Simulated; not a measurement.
# EuBrO seen along its three axes

EuBrO, tetragonal, space group P4/nmm (No. 129), with a = 3.942 Å and c = 7.050 Å. Cell and atoms were relaxed with PBEsol with D3(BJ) dispersion.

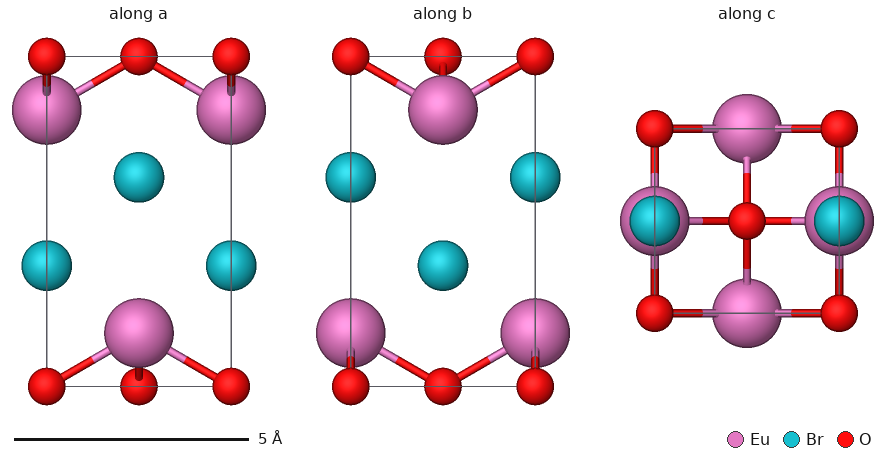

Down c the outline of the cell is a square, 3.94 Å on a side. The other two views show the cell's height c = 7.05 Å.

Atoms that lie behind one another merge in such a view: the 18 balls drawn show at 12 places down a, 12 places down b and 9 places down c.

Run time: 46 s on 4 threads of Intel Xeon 6975P-C (Granite Rapids), shared host (cell relaxation, PBEsol+D3(BJ), spin-polarised, EuBrO, 6 atoms, k-mesh 6×6×4, cutoff 420 eV).
